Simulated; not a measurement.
# The energy per atom of Te4Pt3 (R-3m)

A reference phase for chemical potentials: Te4Pt3 (R-3m).

Main program and level: unnamed code; plane-wave PAW DFT, PBEsol; relaxation of a reference phase for chemical potentials; PAW set soft_1.

### 1. The structure

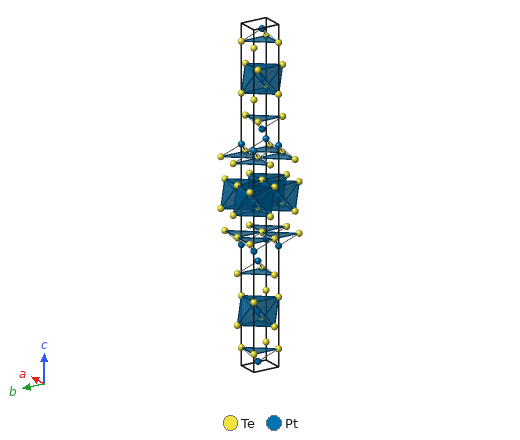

Start, viewed from a free direction; tellurium yellow, platinum blue. This picture shows the conventional cell, with its axes. Bonds to atoms that aren't drawn are left out. Some periodic images of atoms are drawn too.

### 2. Reference phase

Cell and atoms are relaxed together, until forces and stress fall under their thresholds.

pbesol/input.yaml

```yaml
crystal:
  lattice:
    - [2.0022726, 1.1560126, 12.3133257]
    - [-2.0022726, 1.1560126, 12.3133257]
    - [0.0, -2.3120253, 12.3133257]
  atoms:
    - { symbol: Te, position: [0.05279827, 0.05279827, 0.05279827] }
    - { symbol: Te, position: [0.94720173, 0.94720173, 0.94720173] }
    - { symbol: Te, position: [0.20407393, 0.20407393, 0.20407393] }
    - { symbol: Te, position: [0.79592607, 0.79592607, 0.79592607] }
    - { symbol: Pt, position: [0.3532395, 0.3532395, 0.3532395] }
    - { symbol: Pt, position: [0.5, 0.5, 0.5] }
    - { symbol: Pt, position: [0.6467605, 0.6467605, 0.6467605] }
basis:
  ecutwfc: 420
  xc_grid: 2
hamiltonian:
  xc: pbesol
  pseudopotentials: { kind: paw, paw: { folder: soft_1 }, xc_functional: pbe }
kpoints:
  mp_grid: { grid: [11, 11, 11] }
scf:
  occupations: { method: fermi_dirac, width: 0.05 }
  max_iter: 150
output:
  forces: true
  stress: true
relax:
  f_tol: 0.01
  max_steps: 60
  cell: {}
checkpoint:
  write: "../pbesol.run"
  compress: false
  write_wavefunctions: false
  write_every: 100000
```

Started as:

```bash
dft run input.yaml --threads 4 --pin off --max-ram 7536MiB --backend cpu --events-out ev --progress --plain --runs-dir out
```

Numbers of over 12 decimals in the logs are rounded to 6 here.

Log:

```text
[... repeated set-up lines and file paths are left out, and long positions are rounded to six places ...]
basis.fft_grid_basis auto: the FFT boxes are laid along the combinations [[1, 0, -1], [0, 1, -1], [0, 0, 1]] of the cell's own vectors, 4.005, 4.005 and 12.529 Å long. The dense box has 27×27×90 points. [...]
Engine: dft, aarch64-unknown-linux-gnu
Pseudopotentials: kind: paw
Pseudopotential: Te, paw, valence charge 16, recommended cutoff 420 eV (normal), soft_1/Te.paw
Pseudopotential: Pt, paw, valence charge 18, recommended cutoff 420 eV (normal), soft_1/Pt.paw
Functional definition: PBEsol
  exchange = pbesol_x
  correlation = pbesol_c
Crystal: 7 atoms, lattice volume = 171.006 Å³
Basis set: ecut = 420 eV, 3359 PW (Γ), FFT grids on a1−a3, a2−a3, a3, exchange–correlation on 54×54×180 points (8 copies of the dense FFT grid, shifted against one another)
Bands: 71, of which v1, the nominal top of the filled ones, is band 59 counted from 1 (58 counted from 0)
Symmetry: 12 space group operations
Space group: R-3m (ITA 166), of the structure as read, at distance tolerance 5.6e-5 Å
k-points: 146 of 1331
Non-local potential: Te, projectors of the file, l = 0: 2, l = 1: 2, l = 2: 2, l = 3: 1
Non-local potential: Pt, projectors of the file, l = 0: 3, l = 1: 2, l = 2: 2, l = 3: 1
PAW form: soft (Blöchl's): semilocal exchange-correlation on the pseudo side does not see the compensation charge
PAW frozen core: Te, regenerated for the run's functional, and the local potential with it (the file was generated under x = pbe(κ = 0.804, μ = 0.219515), c = pbe(β = 0.066725))
PAW frozen core: Pt, regenerated for the run's functional, and the local potential with it (the file was generated under x = pbe(κ = 0.804, μ = 0.219515), c = pbe(β = 0.066725))
PAW one-centre angular grid: Te, 590 points (default); XC on 64 Gauss nodes
PAW one-centre angular grid: Pt, 590 points (default); XC on 64 Gauss nodes
Initial density: superposition of atomic densities (chi_scale 0.1, normalization cell, long waves kept (reshape's long-wave potential 0.41 eV rms))
Initial wavefunctions: pseudopotential atomic-orbital guess
Functional: x = pbesol(κ = 0.804, μ = 0.123457), c = pbesol(β = 0.046)
SCF iter   1: F=—  HF=-64768.051429 eV  |F-HF|=—  |Δ(HF+E_count)|=         —  Δρ=7.89e-2  dr2=1.84e1  ethr=3.10e-3  ⟨swp⟩=6.8  Hψ=40736  notcnv=0  defer=126
preconditioner: auto → LDOS  [metal: Δε(μ)=0.009 eV  Ē_g=8.391 eV  σ=0.050 eV  W_gap=0.04  n_scr=52 (ndim 8)  ℏωp=20.9 eV  f_vac=0.014  D(μ)=2.63/eV (n_scr^D=6)  β→1.0]
SCF iter   2: F=—  HF=-64767.182818 eV  |F-HF|=—  |Δ(HF+E_count)|=   8.69e-1  Δρ=6.39e-2  dr2=8.98e0  ethr=3.10e-3  ⟨swp⟩=3.4  Hψ=24173  notcnv=0  defer=633
SCF iter   3: F=—  HF=-64765.196217 eV  |F-HF|=—  |Δ(HF+E_count)|=    1.99e0  Δρ=8.09e-3  dr2=1.23e-1  ethr=3.10e-3  ⟨swp⟩=3.0  Hψ=21793  notcnv=0  defer=644
SCF iter   4: F=—  HF=-64765.165936 eV  |F-HF|=—  |Δ(HF+E_count)|=   3.03e-2  Δρ=1.88e-3  dr2=7.87e-3  ethr=1.04e-4  ⟨swp⟩=2.2  Hψ=20323  notcnv=0  defer=650
SCF iter   5: F=—  HF=-64765.164248 eV  |F-HF|=—  |Δ(HF+E_count)|=   1.69e-3  Δρ=4.31e-4  dr2=2.65e-4  ethr=6.67e-6  ⟨swp⟩=2.1  Hψ=15593  notcnv=0  defer=650
SCF iter   6: F=—  HF=-64765.164277 eV  |F-HF|=—  |Δ(HF+E_count)|=   2.90e-5  Δρ=1.07e-4  dr2=2.99e-5  ethr=2.25e-7  ⟨swp⟩=2.2  Hψ=14219  notcnv=0  defer=650
SCF iter   7: F=—  HF=-64765.164358 eV  |F-HF|=—  |Δ(HF+E_count)|=   8.14e-5  Δρ=3.58e-5  dr2=2.34e-6  ethr=2.54e-8  ⟨swp⟩=2.8  Hψ=17909  notcnv=0  defer=650
SCF iter   8: F=—  HF=-64765.164359 eV  |F-HF|=—  |Δ(HF+E_count)|=   3.74e-7  Δρ=9.00e-6  dr2=1.69e-7  ethr=1.98e-9  ⟨swp⟩=2.0  Hψ=13088  notcnv=0  defer=650
SCF iter   9: F=-64765.164359 eV  HF=-64765.164359 eV  |F-HF|=5.82e-10  |Δ(HF+E_count)|=   3.52e-8  Δρ=2.90e-6  dr2=1.31e-8  ethr=8.47e-11  ⟨swp⟩=4.0  Hψ=32100  notcnv=0
SCF 1 converged in 9 iterations: F = -64765.164359 eV  dr2 = 1.31e-8
  greatest PAW one-centre occupation: 1.000 electrons in one spin orbital (limit 2), on the Pt atom at site 5 (counted from 0), in its partial waves of l = 0
relax step   1: F+E_penalty+E_count = -64765.16435865 eV  Δ(F+E_penalty+E_count) = +0.000e0 eV  max|allowed force component| = 1.092e-1 eV/Å  Δτ_max = 0.0000 Å  P = -2.360 GPa  Ω = 171.006 Å³  (9 SCF iters, dr2 threshold 1.00e-7 eV, accepted)
[... the SCF cycles and remarks between the steps are left out from here to the last step ...]
relax step   2: F+E_penalty+E_count = -64765.17432068 eV  Δ(F+E_penalty+E_count) = -9.962e-3 eV  max|allowed force component| = 1.905e-1 eV/Å  Δτ_max = 0.1044 Å  P = +4.009 GPa  Ω = 156.397 Å³  energy of the carried Pulay correction = +4.645e-3 eV  (8 SCF iters, dr2 threshold 7.00e-7 eV, accepted)
relax step   3: F+E_penalty+E_count = -64765.24129936 eV  Δ(F+E_penalty+E_count) = -6.698e-2 eV  max|allowed force component| = 1.433e-2 eV/Å  Δτ_max = 0.0417 Å  P = -0.259 GPa  Ω = 163.652 Å³  energy of the carried Pulay correction = +2.287e-3 eV  (6 SCF iters, dr2 threshold 7.00e-7 eV, accepted)
relax step   4: F+E_penalty+E_count = -64765.24681009 eV  Δ(F+E_penalty+E_count) = -5.511e-3 eV  max|allowed force component| = 4.503e-2 eV/Å  Δτ_max = 0.0082 Å  P = -0.347 GPa  Ω = 162.969 Å³  energy of the carried Pulay correction = +2.505e-3 eV  (4 SCF iters, dr2 threshold 7.00e-7 eV, accepted)
relax step   5: F+E_penalty+E_count = -64765.24869784 eV  Δ(F+E_penalty+E_count) = -1.888e-3 eV  max|allowed force component| = 4.406e-2 eV/Å  Δτ_max = 0.0034 Å  P = -0.054 GPa  Ω = 162.152 Å³  energy of the carried Pulay correction = +2.766e-3 eV  (4 SCF iters, dr2 threshold 7.00e-7 eV, accepted)
relax step   6: F+E_penalty+E_count = -64765.24886172 eV  Δ(F+E_penalty+E_count) = -1.639e-4 eV  max|allowed force component| = 1.508e-2 eV/Å  Δτ_max = 0.0040 Å  P = +0.009 GPa  Ω = 162.116 Å³  energy of the carried Pulay correction = +2.778e-3 eV  (5 SCF iters, dr2 threshold 1.21e-7 eV, accepted)
relax step   7: F+E_penalty+E_count = -64765.24886961 eV  Δ(F+E_penalty+E_count) = -7.885e-6 eV  max|allowed force component| = 2.534e-4 eV/Å  Δτ_max = 0.0011 Å  P = -0.001 GPa  Ω = 162.141 Å³  energy of the carried Pulay correction = +2.770e-3 eV  (4 SCF iters, dr2 threshold 1.42e-8 eV, accepted)
Basis set: ecut = 420 eV, 3165 PW (Γ), FFT grids on a1−a3, a2−a3, a3, exchange–correlation on 54×54×160 points (8 copies of the dense FFT grid, shifted against one another)
Initial wavefunctions: pseudopotential atomic-orbital guess (no wavefunctions were taken with the density)
iter 1 solved again at ethr=1.80e-7 eV; its pass at ethr=3.10e-3 eV (dr2=2.13e-4 eV) is discarded
SCF iter   1: F=—  HF=-64765.246160 eV  |F-HF|=—  |Δ(HF+E_count)|=         —  Δρ=1.08e-4  dr2=3.68e-6  ethr=1.80e-7  ⟨swp⟩=3.4  Hψ=67471  notcnv=0
SCF iter   2: F=—  HF=-64765.246158 eV  |F-HF|=—  |Δ(HF+E_count)|=   2.10e-6  Δρ=2.95e-5  dr2=1.33e-6  ethr=3.12e-9  ⟨swp⟩=2.0  Hψ=18965  notcnv=0
SCF iter   3: F=—  HF=-64765.246158 eV  |F-HF|=—  |Δ(HF+E_count)|=   4.35e-7  Δρ=1.20e-5  dr2=3.09e-7  ethr=1.13e-9  ⟨swp⟩=2.0  Hψ=18537  notcnv=0
SCF iter   4: F=—  HF=-64765.246158 eV  |F-HF|=—  |Δ(HF+E_count)|=   8.26e-8  Δρ=2.41e-6  dr2=9.40e-9  ethr=2.62e-10  ⟨swp⟩=2.8  Hψ=18219  notcnv=0
SCF iter   5: F=—  HF=-64765.246158 eV  |F-HF|=—  |Δ(HF+E_count)|=   2.52e-9  Δρ=5.73e-7  dr2=6.01e-10  ethr=7.97e-12  ⟨swp⟩=2.0  Hψ=17210  notcnv=0
SCF iter   6: F=-64765.246158 eV  HF=-64765.246158 eV  |F-HF|=0.00e0  |Δ(HF+E_count)|=  5.09e-11  Δρ=1.32e-7  dr2=3.35e-11  ethr=1.00e-12  ⟨swp⟩=5.0  Hψ=34987  notcnv=0
SCF 8 converged in 6 iterations: F = -64765.246158 eV  dr2 = 3.35e-11
relax step   8: F+E_penalty+E_count = -64765.24615783 eV  Δ(F+E_penalty+E_count) = +2.712e-3 eV  max|allowed force component| = 2.509e-4 eV/Å  Δτ_max = 0.0000 Å  P = +0.001 GPa  Ω = 162.141 Å³  stress off target by 6.37e-3 GPa  SCF on the basis re-selected at this cell (its energy is not comparable with the rows above)  (6 SCF iters)
basis re-selected at this cell: Δ(F+E_penalty+E_count) = +2.712e-3 eV, ΔP = +0.002 GPa vs the last step (what re-selecting the basis moved, of the pressure what is left beyond the Pulay correction that the steps carried, after the strain that the cell walked [...]
SCF converged after 6 iterations
Free energy (F): -64765.246158 eV
Harris-Foulkes:  -64765.246158 eV  (|F-HF|=0.00e0)
Internal energy: -64765.227945 eV  (E = F + TS)
E sigma→0 (E₀):  -64765.237051 eV
Entropy (-TS):   -0.018213 eV (-2.602 meV/atom)
Fermi energy:    14.216582 eV
--- Per-component energies (eV) ---
  E_band       = -1618.894774
  E_kinetic    = 2486.758347
  E_local      = -12896.077574  (includes V_loc(G=0)·N_el)
  E_nonlocal   = 891.623591
  E_hartree    = 5833.449012
  E_xc         = -1183.118428
  E_vxc        = -1225.597098  (∫ρ·V_xc dr)
  E_paw        = -46410.507215  (= ΣΔE_a)
  E_vpaw       = -2542.503963  (= ΣTr[D̂ρ^β])
  E_aug_tail   = 0.003687  (compensation charges beyond the density's cutoff)
  E_ewald      = -13489.719703
  E_core_change = 2.360339  (= ΣΔE_core)
  E_smearing   = -0.018213  (= −TS)
  E_closure    = -0.000000  (closes the sum)
  Σ components = -64765.246158   (vs F -64765.246158, Δ=0.00e0)
--- Forces (eV/Å), atoms counted from 1 ---
  atom   1  Te    -0.00000000    -0.00000000     0.00025086
  atom   2  Te     0.00000000     0.00000000    -0.00025086
  atom   3  Te     0.00000000    -0.00000000     0.00009797
  atom   4  Te    -0.00000000     0.00000000    -0.00009797
  atom   5  Pt    -0.00000000    -0.00000000     0.00002960
  atom   6  Pt    -0.00000000     0.00000000     0.00000000
  atom   7  Pt     0.00000000     0.00000000    -0.00002960
  max |Σ_I F_I| component: 5.78e-19 eV/Å
--- Stress (GPa, compression-positive) ---
        0.004791      -0.000000       0.000000
       -0.000000       0.004791       0.000000
        0.000000       0.000000      -0.006374
  P = ⅓ Tr σ = 0.0011 GPa (0.011 kbar)
--- Relaxed structure (7 steps of the walk, 7 accepted, 1 SCFs on fresh bases) ---
  F+E_penalty+E_count = -64765.24615783 eV   max|allowed force component| = 2.509e-4 eV/Å   (the final SCF, on the basis selected at the relaxed cell)
  cell:  # Å, volume = 162.1410 Å³
    - [1.997941, 1.153512, 11.725651]
    - [-1.997941, 1.153512, 11.725651]
    - [0, -2.307023, 11.725651]
  atoms:
    - { symbol: Te, position: [0.054786, 0.054786, 0.054786] }
    - { symbol: Te, position: [0.945214, 0.945214, 0.945214] }
    - { symbol: Te, position: [0.205521, 0.205521, 0.205521] }
    - { symbol: Te, position: [0.794479, 0.794479, 0.794479] }
    - { symbol: Pt, position: [0.353661, 0.353661, 0.353661] }
    - { symbol: Pt, position: [0.500000, 0.500000, 0.500000] }
    - { symbol: Pt, position: [0.646339, 0.646339, 0.646339] }
```

Wall time 1.8 min (4 threads of Arm Neoverse V2, shared host); peak memory 1.4 GiB; 7.2 min of CPU time.

The steps of the relaxation:

| step | energy less that of the first step (eV) | largest force component (eV/Å) | pressure (GPa) | volume (Å³) |
| --- | --- | --- | --- | --- |
| 1 | 0.0000 | 0.1092 | -2.36 | 171.01 |
| 2 | -0.0100 | 0.1905 | 4.01 | 156.40 |
| 3 | -0.0769 | 0.0143 | -0.26 | 163.65 |
| 4 | -0.0825 | 0.0450 | -0.35 | 162.97 |
| 5 | -0.0843 | 0.0441 | -0.05 | 162.15 |
| 6 | -0.0845 | 0.0151 | 0.01 | 162.12 |
| 7 | -0.0845 | 0.0003 | 0.00 | 162.14 |
| 8* | -0.0818 | 0.0003 | 0.00 | 162.14 |

Relaxation steps marked * repeat the geometry before them on a plane-wave basis chosen anew for their cell, so energy and pressure can jump there.

The run keeps the 12 symmetry operations that it works with, so distortions that break them were not tested.

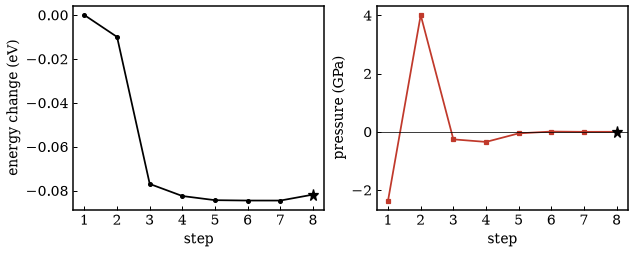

Energy and pressure along the relaxation. Stars mark steps on a basis chosen anew.

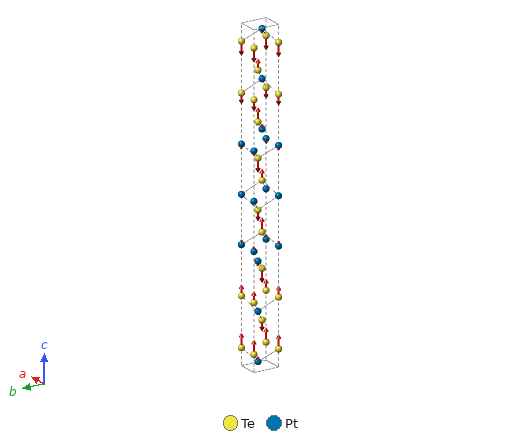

Displacements in the relaxation, exaggerated, measured against the changing cell; the longest in the cell stands for 0.07 Å. Bonds to atoms that aren't drawn are left out. Some periodic images of atoms are drawn too.

| conventional cell, symmetrised | before | after | change |
| --- | --- | --- | --- |
| a (Å) | 4.005 | 3.996 | -0.2 % |
| b (Å) | 4.005 | 3.996 | -0.2 % |
| c (Å) | 36.940 | 35.177 | -4.8 % |
| volume (Å³/atom) | 24.43 | 23.16 | -5.2 % |

The atoms that moved most (Å, as changes of fractional coordinates times the final cell):

| atom | dx | dy | dz | length |
| --- | --- | --- | --- | --- |
| Te1 | 0.000 | 0.000 | 0.070 | 0.070 |
| Te2 | 0.000 | 0.000 | -0.070 | 0.070 |
| Te4 | 0.000 | 0.000 | -0.051 | 0.051 |
| Te3 | 0.000 | 0.000 | 0.051 | 0.051 |
| Pt7 | 0.000 | 0.000 | -0.015 | 0.015 |
| Pt5 | 0.000 | 0.000 | 0.015 | 0.015 |

The relaxed structure:

```xyz
7
Lattice="1.9979 1.1535 11.7257 -1.9979 1.1535 11.7257 0.0000 -2.3070 11.7257" Properties=species:S:1:pos:R:3 pbc="T T T"
Te    0.0000    0.0000    1.9272
Te    0.0000    0.0000   33.2498
Te    0.0000    0.0000    7.2296
Te    0.0000    0.0000   27.9474
Pt    0.0000    0.0000   12.4407
Pt    0.0000    0.0000   17.5885
Pt    0.0000    0.0000   22.7362
```

This step gave:

```
energy per atom on the program's zero : -9252.1767 eV
```

The relaxation ends with a largest force component of 2.5e-4 eV/Å and a pressure of 0.00 GPa.

### 3. Summary of results

```json
{
  "formation energy from Te (trigonal tellurium) and Pt (fcc)": "-0.381 eV/atom",
  "volume per atom, start and end": "24.43 and 23.16 Å³",
  "cell vectors at the end, lengths": "11.950, 11.950, 11.950 Å"
}
```

What this shows: The cell shrank by 5.2 % in volume. From the first step to the last the energy fell by 0.082 eV, across changes of basis, and the largest move was 0.07 Å (Te1 and 1 other atom alike). The energy per atom is on the program's own zero and has a meaning only in differences between runs alike.

[Logs are printed without paths, hosts, clocks, repeated set-up lines and the standing remarks that a program may print on its own settings, such as how far it seeks lower states.]

[Elemental Th, Pa, Ac and Ra were run at their measured lattice, without relaxation.]

[Hosts, paths, dates, database ids (printed as entryN), source tags and the programs' standing remarks are cut or masked in the printed files.]
